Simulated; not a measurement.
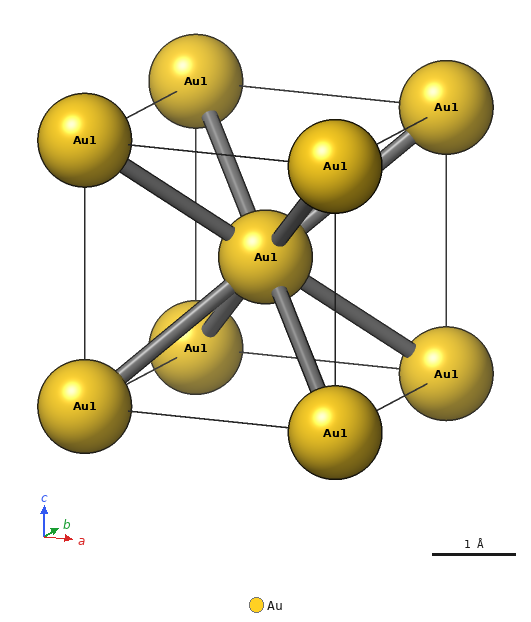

**Figure 1.** The input geometry (ball-and-stick view of the cell 2 times as large as that of the calculation, set on its symmetry axes, seen slightly off an axis; atoms are numbered from 1 in the order of the input). Near neighbours in the crystal (not all of them lie inside the picture): Au has 8 Au at 2.86 Å.

**Run report: Au, geometry relaxation**

System: Au (Im-3m, 1 atom in the cell).
Method: DFT PBE, scalar-relativistic, plane waves, PAW, no spin polarisation.

The structure derives from a Materials Project entry. It belongs to a series of runs on one base structure; here: relaxed at 3 GPa. Figures and captions count atoms from 1; the log counts them from 0 in places.

The input:
```yaml
crystal:
  lattice:
    - [-1.6519369549, 1.6519369549, 1.6519369549]
    - [1.6519369549, -1.6519369549, 1.6519369549]
    - [1.6519369549, 1.6519369549, -1.6519369549]
  atoms:
    - { symbol: Au, position: [0.0, 0.0, 0.0] }
basis:
  ecutwfc: 420
kpoints:
  mp_grid: { grid: [20, 20, 20] }
hamiltonian:
  xc: pbe
scf:
  occupations: { method: fermi_dirac, width: 0.15 }
output:
  forces: true
  stress: true
  eigenvalues: true
relax:
  adjacent_minimum: "off"
  f_tol: 0.001
  max_steps: 60
  cell: { stress_tol: 0.02, p_target: 3.0 }
```

Run on 1 thread of Intel Xeon @ 2.50GHz (Skylake/Cascade Lake), 32 GiB of memory available, shared host.

Launch command:
```bash
dft run input.yaml --threads 1 --pin off --max-ram 3072MiB --backend cpu --events-out ev --progress --plain --runs-dir out
```

The program's output:
```
Engine: dft, x86_64-unknown-linux-gnu
Pseudopotentials: kind: paw
Pseudopotential: Au, paw, valence charge 19, recommended cutoff 420 eV (normal), Au.paw
Functional definition: PBE
  parameter kappa = 0.804
  parameter beta = 0.06672455060314922
  exchange = pbe_x(kappa = kappa, mu = beta*pi^2/3)
  correlation = pbe_c(beta = beta)
Crystal: 1 atoms, lattice volume = 18.032 Å³
Basis set: ecut = 420 eV, 369 PW (Γ), exchange–correlation on 40×40×40 points (8 copies of the dense FFT grid, shifted against one another)
Bands: 14, of which v1, the nominal top of the filled ones, is band 10 counted from 1 (9 counted from 0)
Symmetry: 48 space group operations
Space group: Im-3m (ITA 229), of the structure as read, at distance tolerance 2.6e-5 Å
k-points: 256 of 8000
Non-local potential: Au, projectors of the file, l = 0: 3, l = 1: 2, l = 2: 2, l = 3: 1
PAW form: soft (Blöchl's): semilocal exchange-correlation on the pseudo side does not see the compensation charge
PAW one-centre angular grid: Au, 590 points (default); XC on 64 Gauss nodes
Initial density: superposition of atomic densities (neutral atoms: chi_scale 0, normalization atom), corrected by the library's trained network
Initial wavefunctions: pseudopotential atomic-orbital guess
Functional: x = pbe(κ = 0.804, μ = 0.2195149727645171), c = pbe(β = 0.06672455060314922)
SCF iter   1: F=—  HF=-13149.317982 eV  |F-HF|=—  |Δ(HF+E_count)|=         —  Δρ=1.68e-3  dr2=7.97e-5  ethr=1.77e-3  ⟨swp⟩=4.4  Hψ=17476  notcnv=0
preconditioner: auto → Kerker (q_TF=auto, 2.752 Å⁻¹)  [metal: Δε(μ)=0.153 eV  Ē_g=15.676 eV  σ=0.150 eV  W_gap=0.24  n_scr=12 (ndim 8)  ℏωp=29.0 eV  f_vac=0.000  D(μ)=0.28/eV (n_scr^D=0)]
SCF iter   2: F=—  HF=-13149.318376 eV  |F-HF|=—  |Δ(HF+E_count)|=   3.94e-4  Δρ=9.44e-4  dr2=2.68e-5  ethr=4.19e-7  ⟨swp⟩=2.3  Hψ=7993  notcnv=0
SCF iter   3: F=—  HF=-13149.318458 eV  |F-HF|=—  |Δ(HF+E_count)|=   8.20e-5  Δρ=5.77e-5  dr2=2.46e-7  ethr=1.41e-7  ⟨swp⟩=2.0  Hψ=4997  notcnv=0
iter 4 did not close the SCF: its close was put off for the readings that it lacked (scf_convergence_deferred on its scf_iter line)
SCF iter   4: F=-13149.318459 eV  HF=-13149.318459 eV  |F-HF|=6.46e-9  |Δ(HF+E_count)|=   2.00e-7  Δρ=1.15e-5  dr2=1.04e-8  ethr=1.29e-9  ⟨swp⟩=2.1  Hψ=5085  notcnv=0
iter 5 did not close the SCF: its close was put off for the readings that it lacked (scf_convergence_deferred on its scf_iter line)
SCF iter   5: F=-13149.318459 eV  HF=-13149.318459 eV  |F-HF|=1.17e-9  |Δ(HF+E_count)|=   7.14e-9  Δρ=3.44e-6  dr2=1.12e-9  ethr=5.49e-11  ⟨swp⟩=2.6  Hψ=5829  notcnv=0
SCF iter   6: F=-13149.318459 eV  HF=-13149.318459 eV  |F-HF|=2.36e-11  |Δ(HF+E_count)|=   1.30e-9  Δρ=8.73e-7  dr2=7.42e-11  ethr=5.90e-12  ⟨swp⟩=1.2  Hψ=9570  notcnv=0
SCF 1 converged in 6 iterations: F = -13149.318459 eV  dr2 = 7.42e-11
  greatest PAW one-centre occupation: 1.000 electrons in one spin orbital (limit 2), on the Au atom at site 0 (counted from 0), in its partial waves of l = 0
relax step   1: F+E_penalty+E_count = -13149.31845858 eV  Δ(F+E_penalty+E_count) = +0.000e0 eV  max|allowed force component| = 0.000e0 eV/Å  Δτ_max = 0.0000 Å  P = -0.004 GPa  Ω = 18.032 Å³  (6 SCF iters, dr2 threshold 1.00e-7 eV, accepted)
Crystal: 1 atoms, lattice volume = 16.983 Å³
Basis set: ecut = 420 eV, 321 PW (Γ), exchange–correlation on 40×40×40 points (8 copies of the dense FFT grid, shifted against one another)
Initial density: handed on by an earlier stage of this run
Initial wavefunctions: those handed on with the density
iter 1 solved again at ethr=1.68e-5 eV; its pass at ethr=3.10e-3 eV (dr2=3.19e-3 eV) is discarded
SCF iter   1: F=—  HF=-13149.289812 eV  |F-HF|=—  |Δ(HF+E_count)|=         —  Δρ=4.25e-3  dr2=3.07e-3  ethr=1.68e-5  ⟨swp⟩=1.0  Hψ=25710  notcnv=0
preconditioner: auto → Kerker (q_TF=auto, 2.780 Å⁻¹)  [metal: Δε(μ)=0.159 eV  Ē_g=16.266 eV  σ=0.150 eV  W_gap=0.26  n_scr=12 (ndim 8)  ℏωp=29.9 eV  f_vac=0.000  D(μ)=0.25/eV (n_scr^D=0)]
SCF iter   2: F=—  HF=-13149.289120 eV  |F-HF|=—  |Δ(HF+E_count)|=   6.92e-4  Δρ=2.26e-3  dr2=7.65e-4  ethr=1.62e-5  ⟨swp⟩=1.0  Hψ=3584  notcnv=0
SCF iter   3: F=—  HF=-13149.288942 eV  |F-HF|=—  |Δ(HF+E_count)|=   1.78e-4  Δρ=5.09e-4  dr2=2.28e-5  ethr=4.02e-6  ⟨swp⟩=2.3  Hψ=4971  notcnv=0
SCF iter   4: F=—  HF=-13149.288950 eV  |F-HF|=—  |Δ(HF+E_count)|=   7.27e-6  Δρ=8.01e-5  dr2=5.23e-7  ethr=1.20e-7  ⟨swp⟩=2.9  Hψ=5802  notcnv=0
SCF iter   5: F=-13149.288950 eV  HF=-13149.288950 eV  |F-HF|=3.92e-9  |Δ(HF+E_count)|=   4.03e-7  Δρ=1.57e-5  dr2=3.00e-8  ethr=5.26e-10  ⟨swp⟩=5.0  Hψ=16953  notcnv=0
SCF 2 converged in 5 iterations: F = -13149.288950 eV  dr2 = 3.00e-8
relax step   2: F+E_penalty+E_count = -13149.28895006 eV  Δ(F+E_penalty+E_count) = +2.951e-2 eV  max|allowed force component| = 0.000e0 eV/Å  Δτ_max = 0.0000 Å  P = +9.792 GPa  Ω = 16.983 Å³  energy of the carried Pulay correction = +3.682e-4 eV  (5 SCF iters, dr2 threshold 1.00e-7 eV, rejected (line search))
Crystal: 1 atoms, lattice volume = 17.697 Å³
iter 1 solved again at ethr=5.83e-6 eV; its pass at ethr=3.10e-3 eV (dr2=1.11e-3 eV) is discarded
SCF iter   1: F=—  HF=-13149.316221 eV  |F-HF|=—  |Δ(HF+E_count)|=         —  Δρ=2.88e-3  dr2=1.50e-3  ethr=5.83e-6  ⟨swp⟩=1.2  Hψ=23756  notcnv=0
preconditioner: auto → Kerker (q_TF=auto, 2.761 Å⁻¹)  [metal: Δε(μ)=0.156 eV  Ē_g=15.885 eV  σ=0.150 eV  W_gap=0.25  n_scr=12 (ndim 8)  ℏωp=29.3 eV  f_vac=0.000  D(μ)=0.28/eV (n_scr^D=0)]
SCF iter   2: F=—  HF=-13149.315892 eV  |F-HF|=—  |Δ(HF+E_count)|=   3.29e-4  Δρ=1.55e-3  dr2=3.81e-4  ethr=5.83e-6  ⟨swp⟩=1.1  Hψ=3650  notcnv=0
SCF iter   3: F=—  HF=-13149.315809 eV  |F-HF|=—  |Δ(HF+E_count)|=   8.37e-5  Δρ=3.52e-4  dr2=1.16e-5  ethr=2.00e-6  ⟨swp⟩=2.2  Hψ=4961  notcnv=0
SCF iter   4: F=—  HF=-13149.315809 eV  |F-HF|=—  |Δ(HF+E_count)|=   1.00e-7  Δρ=5.58e-5  dr2=2.86e-7  ethr=6.12e-8  ⟨swp⟩=2.9  Hψ=5754  notcnv=0
SCF iter   5: F=—  HF=-13149.315809 eV  |F-HF|=—  |Δ(HF+E_count)|=   7.10e-7  Δρ=1.10e-5  dr2=1.44e-8  ethr=1.50e-9  ⟨swp⟩=2.4  Hψ=5480  notcnv=0
SCF iter   6: F=—  HF=-13149.315809 eV  |F-HF|=—  |Δ(HF+E_count)|=   7.66e-9  Δρ=2.17e-6  dr2=6.26e-10  ethr=7.57e-11  ⟨swp⟩=2.0  Hψ=4945  notcnv=0
SCF iter   7: F=—  HF=-13149.315809 eV  |F-HF|=—  |Δ(HF+E_count)|=  1.00e-10  Δρ=2.67e-7  dr2=5.58e-12  ethr=3.29e-12  ⟨swp⟩=2.3  Hψ=5160  notcnv=0
SCF iter   8: F=-13149.315809 eV  HF=-13149.315809 eV  |F-HF|=1.82e-12  |Δ(HF+E_count)|=  7.28e-12  Δρ=2.81e-8  dr2=6.34e-14  ethr=1.00e-12  ⟨swp⟩=4.8  Hψ=12315  notcnv=0
SCF 3 converged in 8 iterations: F = -13149.315809 eV  dr2 = 6.34e-14
relax step   3: F+E_penalty+E_count = -13149.31580940 eV  Δ(F+E_penalty+E_count) = +2.649e-3 eV  max|allowed force component| = 0.000e0 eV/Å  Δτ_max = 0.0000 Å  P = +2.707 GPa  Ω = 17.697 Å³  energy of the carried Pulay correction = +1.153e-4 eV  (8 SCF iters, accepted)
Crystal: 1 atoms, lattice volume = 17.661 Å³
iter 1 solved again at ethr=1.29e-8 eV; its pass at ethr=3.10e-3 eV (dr2=2.46e-6 eV) is discarded
SCF iter   1: F=—  HF=-13149.315189 eV  |F-HF|=—  |Δ(HF+E_count)|=         —  Δρ=1.45e-4  dr2=3.86e-6  ethr=1.29e-8  ⟨swp⟩=2.1  Hψ=22884  notcnv=0
preconditioner: auto → Kerker (q_TF=auto, 2.762 Å⁻¹)  [metal: Δε(μ)=0.156 eV  Ē_g=15.886 eV  σ=0.150 eV  W_gap=0.25  n_scr=12 (ndim 8)  ℏωp=29.3 eV  f_vac=0.000  D(μ)=0.27/eV (n_scr^D=0)]
SCF iter   2: F=—  HF=-13149.315188 eV  |F-HF|=—  |Δ(HF+E_count)|=   1.24e-6  Δρ=7.60e-5  dr2=9.22e-7  ethr=1.29e-8  ⟨swp⟩=2.0  Hψ=4841  notcnv=0
SCF iter   3: F=-13149.315187 eV  HF=-13149.315187 eV  |F-HF|=6.33e-9  |Δ(HF+E_count)|=   2.08e-7  Δρ=1.80e-5  dr2=3.40e-8  ethr=5.26e-10  ⟨swp⟩=3.0  Hψ=13142  notcnv=0
SCF 4 converged in 3 iterations: F = -13149.315187 eV  dr2 = 3.40e-8
relax step   4: F+E_penalty+E_count = -13149.31518734 eV  Δ(F+E_penalty+E_count) = +6.221e-4 eV  max|allowed force component| = 0.000e0 eV/Å  Δτ_max = 0.0000 Å  P = +3.015 GPa  Ω = 17.661 Å³  energy of the carried Pulay correction = +1.276e-4 eV  (3 SCF iters, dr2 threshold 1.00e-7 eV, accepted)
Initial wavefunctions: pseudopotential atomic-orbital guess (no wavefunctions were taken with the density)
iter 1 solved again at ethr=1.10e-9 eV; its pass at ethr=3.10e-3 eV (dr2=2.09e-7 eV) is discarded
SCF iter   1: F=—  HF=-13149.315055 eV  |F-HF|=—  |Δ(HF+E_count)|=         —  Δρ=5.75e-5  dr2=1.38e-7  ethr=1.10e-9  ⟨swp⟩=4.2  Hψ=29892  notcnv=0
preconditioner: auto → Kerker (q_TF=auto, 2.762 Å⁻¹)  [metal: Δε(μ)=0.156 eV  Ē_g=15.887 eV  σ=0.150 eV  W_gap=0.25  n_scr=12 (ndim 8)  ℏωp=29.3 eV  f_vac=0.000  D(μ)=0.27/eV (n_scr^D=0)]
SCF iter   2: F=—  HF=-13149.315055 eV  |F-HF|=—  |Δ(HF+E_count)|=   4.32e-7  Δρ=3.00e-5  dr2=4.28e-8  ethr=7.28e-10  ⟨swp⟩=2.0  Hψ=5386  notcnv=0
SCF iter   3: F=—  HF=-13149.315055 eV  |F-HF|=—  |Δ(HF+E_count)|=   7.65e-9  Δρ=3.65e-6  dr2=1.28e-9  ethr=2.25e-10  ⟨swp⟩=3.0  Hψ=6019  notcnv=0
SCF iter   4: F=—  HF=-13149.315055 eV  |F-HF|=—  |Δ(HF+E_count)|=  6.28e-10  Δρ=1.13e-6  dr2=9.74e-11  ethr=6.72e-12  ⟨swp⟩=2.3  Hψ=6060  notcnv=0
SCF iter   5: F=—  HF=-13149.315055 eV  |F-HF|=—  |Δ(HF+E_count)|=  6.37e-11  Δρ=1.36e-7  dr2=2.95e-12  ethr=1.00e-12  ⟨swp⟩=1.1  Hψ=3621  notcnv=0
SCF iter   6: F=-13149.315055 eV  HF=-13149.315055 eV  |F-HF|=1.82e-12  |Δ(HF+E_count)|=  7.28e-12  Δρ=1.80e-8  dr2=2.75e-14  ethr=1.00e-12  ⟨swp⟩=4.8  Hψ=12346  notcnv=0
SCF 5 converged in 6 iterations: F = -13149.315055 eV  dr2 = 2.75e-14
relax step   5: F+E_penalty+E_count = -13149.31505460 eV  Δ(F+E_penalty+E_count) = +1.327e-4 eV  max|allowed force component| = 0.000e0 eV/Å  Δτ_max = 0.0000 Å  P = +3.020 GPa  Ω = 17.661 Å³  stress off target by 1.96e-2 GPa  SCF on the basis re-selected at this cell (its energy is not comparable with the rows above)  (6 SCF iters)
```

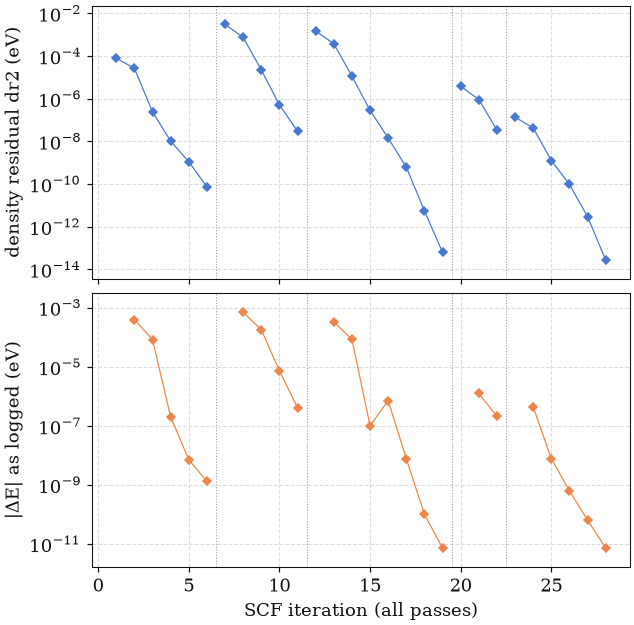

**Figure 2.** Convergence of the self-consistent field: density residual dr2 and size of the energy change against the SCF iteration. The dotted lines part the SCF passes of the relaxation: geometry steps, rejected trials and re-solves on a re-selected basis. The 5 passes take 3 to 8 iterations each, 28 in all.

```
basis re-selected at this cell: Δ(F+E_penalty+E_count) = +1.327e-4 eV, ΔP = +0.004 GPa vs the last step (what re-selecting the basis moved, of the pressure what is left beyond the Pulay correction that the steps carried, after the strain that the cell walked since its last selection, with what the two solves' SCF thresholds leave and, on support functions, any second-order correction that the steps lacked; it is no measure of the basis error at this ecutwfc). This SCF's stress stands 1.96e-2 GPa from its target on what of the cell is left free (relax.cell.stress_tol is 2.00e-2 GPa) and its largest allowed force component is 0.00e0 eV/Å (relax.f_tol is 1.00e-3 eV/Å): within both
SCF converged after 6 iterations
Free energy (F): -13149.315055 eV
Harris-Foulkes:  -13149.315055 eV  (|F-HF|=1.82e-12)
Internal energy: -13149.294512 eV  (E = F + TS)
E sigma→0 (E₀):  -13149.304783 eV
Entropy (-TS):   -0.020543 eV (-20.543 meV/atom)
Fermi energy:    19.686039 eV
--- Per-component energies (eV) ---
  E_band       = -222.661106
  E_kinetic    = 604.527793
  E_local      = -1756.403097  (includes V_loc(G=0)·N_el)
  E_nonlocal   = 74.204870
  E_hartree    = 745.806096
  E_xc         = -227.892983
  E_vxc        = -275.077258  (∫ρ·V_xc dr)
  E_paw        = -9706.692483  (= ΣΔE_a)
  E_vpaw       = -361.527053  (= ΣTr[D̂ρ^β])
  E_aug_tail   = 0.001451  (compensation charges beyond the density's cutoff)
  E_ewald      = -2882.846159
  E_smearing   = -0.020543  (= −TS)
  E_closure    = -0.000000  (closes the sum)
  Σ components = -13149.315055   (vs F -13149.315055, Δ=0.00e0)
--- Forces (eV/Å), atoms counted from 1 ---
  atom   1  Au     0.00000000     0.00000000     0.00000000
  max |Σ_I F_I| component: 2.79e-31 eV/Å
--- Stress (GPa, compression-positive) ---
        3.019578       0.000000       0.000000
        0.000000       3.019578      -0.000000
       -0.000000      -0.000000       3.019578
  P = ⅓ Tr σ = 3.0196 GPa (30.196 kbar)
--- Band table (eV; the first three rows and the last of 256) ---
  k-point 0: bands = ["-85.6755", "-37.0319", "-37.0319", "-37.0319", "10.1858", "14.9947", "14.9947", "14.9947", "16.8266", "16.8266", "36.1269", "36.1269", "36.1269", "43.3736"]
  k-point 1: bands = ["-85.6753", "-37.0367", "-37.0336", "-37.0318", "10.2758", "14.9667", "14.9976", "15.0571", "16.7924", "16.8286", "36.1132", "36.1504", "36.2387", "42.1840"]
  k-point 2: bands = ["-85.6745", "-37.0508", "-37.0388", "-37.0316", "10.5403", "14.8861", "15.0037", "15.2416", "16.7048", "16.8350", "35.9401", "36.1527", "36.5661", "40.7084"]
  k-point 255: bands = ["-85.6552", "-37.1833", "-37.1833", "-37.1833", "13.1484", "13.1484", "17.9250", "17.9250", "17.9250", "25.9463", "25.9463", "25.9463", "29.0160", "35.2662"]
--- Relaxed structure (4 steps of the walk, 3 accepted, 1 SCFs on fresh bases) ---
  F+E_penalty+E_count = -13149.31505460 eV   max|allowed force component| = 0.000e0 eV/Å   (the final SCF, on the basis selected at the relaxed cell)
  cell:  # Å, volume = 17.6613 Å³
    - [-1.64054239814982, 1.64054239814982, 1.64054239814982]
    - [1.64054239814982, -1.64054239814982, 1.64054239814982]
    - [1.64054239814982, 1.64054239814982, -1.64054239814982]
  atoms:
    - { symbol: Au, position: [0.0, 0.0, 0.0] }
```

Trajectory as extended XYZ (Å, eV, eV/Å), 5 frames, from step=1 to step=5:
```
1
Lattice="-1.6519 1.6519 1.6519 1.6519 -1.6519 1.6519 1.6519 1.6519 -1.6519" Properties=species:S:1:pos:R:3:forces:R:3 step=1 energy=-13149.31846 pressure_GPa=-0.00
Au    0.0000    0.0000    0.0000    0.0000   0.0000   0.0000
1
Lattice="-1.6193 1.6193 1.6193 1.6193 -1.6193 1.6193 1.6193 1.6193 -1.6193" Properties=species:S:1:pos:R:3:forces:R:3 step=2 energy=-13149.28895 pressure_GPa=9.79 accepted=F
Au    0.0000    0.0000    0.0000    0.0000   0.0000   0.0000
1
Lattice="-1.6416 1.6416 1.6416 1.6416 -1.6416 1.6416 1.6416 1.6416 -1.6416" Properties=species:S:1:pos:R:3:forces:R:3 step=3 energy=-13149.31581 pressure_GPa=2.71
Au    0.0000    0.0000    0.0000    0.0000   0.0000   0.0000
1
Lattice="-1.6405 1.6405 1.6405 1.6405 -1.6405 1.6405 1.6405 1.6405 -1.6405" Properties=species:S:1:pos:R:3:forces:R:3 step=4 energy=-13149.31519 pressure_GPa=3.02
Au    0.0000    0.0000    0.0000    0.0000   0.0000   0.0000
1
Lattice="-1.6405 1.6405 1.6405 1.6405 -1.6405 1.6405 1.6405 1.6405 -1.6405" Properties=species:S:1:pos:R:3:forces:R:3 step=5 energy=-13149.31505 pressure_GPa=3.02
Au    0.0000    0.0000    0.0000    0.0000   0.0000   0.0000
```

Key numbers:

- outcome: converged
- space group (tolerance 0.01 Å): Im-3m (229)
- electrons treated: 19
- free energy: −13149.3151 eV
- Fermi energy: 19.686 eV
- gap on the k-point mesh: none (metallic)
- pressure: 3.02 GPa
- final volume: 17.66 Å³
- largest force (length of the vector) at the end: under 0.001 eV/Å
- final cell: a = 2.842 Å, b = 2.842 Å, c = 2.842 Å, α = 109.47°, β = 109.47°, γ = 109.47°
- wall time: 19 s
- peak memory: 0.39 GiB

Notes:

Results for this metal are sensitive to the k-point mesh. Spin–orbit coupling is left out, which matters for Au.
